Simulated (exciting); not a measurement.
The Mg K edge of atom 1 in MgF2, space group Pnnm, with 6 F at 2.02 Å (octahedral, site symmetry 2/m), was computed at 2 levels: exchange and screened direct term (singlet BSE) and independent particles. Common settings: exciting, all-electron LAPW+lo, LDA, 3×3×5 shifted k points, 25 conduction bands, |G+q| up to 3 bohr⁻¹, full RPA screening with nempty = 50, Lorentzian half width 0.45 eV.

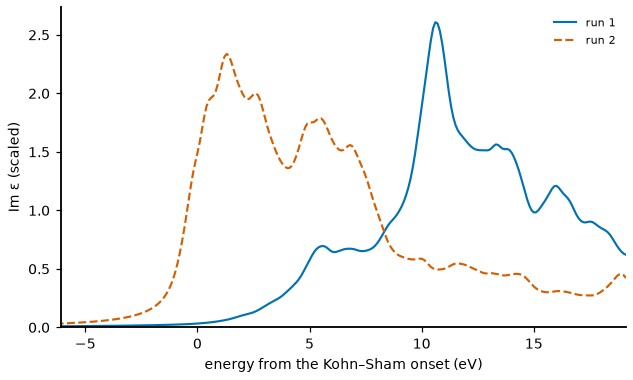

Energy from the Kohn–Sham onset, core level to the lowest empty state found on the meshes used; all runs on one relative scale.

**Question.** Which run is which, and why?

Run 1: independent particles; highest local maximum in the window at 10.6 eV. Run 2: exchange and screened direct term (singlet BSE); highest local maximum in the window at 1.3 eV. The attractive direct term pulls weight down: the curves pass 0.35 at 4.3 and -1.2 eV in the order of the runs. Fine structure above the first lines is partly noise of the 45-point mesh.

Wall times in the study that this comes from, which may hold more runs than are used here (exciting, LDA, LAPW, MgF2, 6 atoms), on shared hosts:

| run | k-mesh | empty bands | hardware | runs | wall time |
| --- | --- | --- | --- | --- | --- |
| SCF | 4×3×5 | – | 2 MPI ranks of Arm Neoverse V1 | 2 | 1.8 to 2.1 min each |
| core-level BSE | 3×3×5 | 25 | 2 MPI ranks of Arm Neoverse V1 | 1 | 22 min |
| independent-particle core spectrum, from stored matrix elements | 3×3×5 | 25 | 2 threads of Arm Neoverse V1 | 1 | 1.5 s |

Each time is that of one step. Some steps read the files of earlier runs, which need not all be listed here.

[Hosts, paths, dates, database ids (printed as entryN), source tags and the programs' standing remarks are cut or masked in the printed files.]
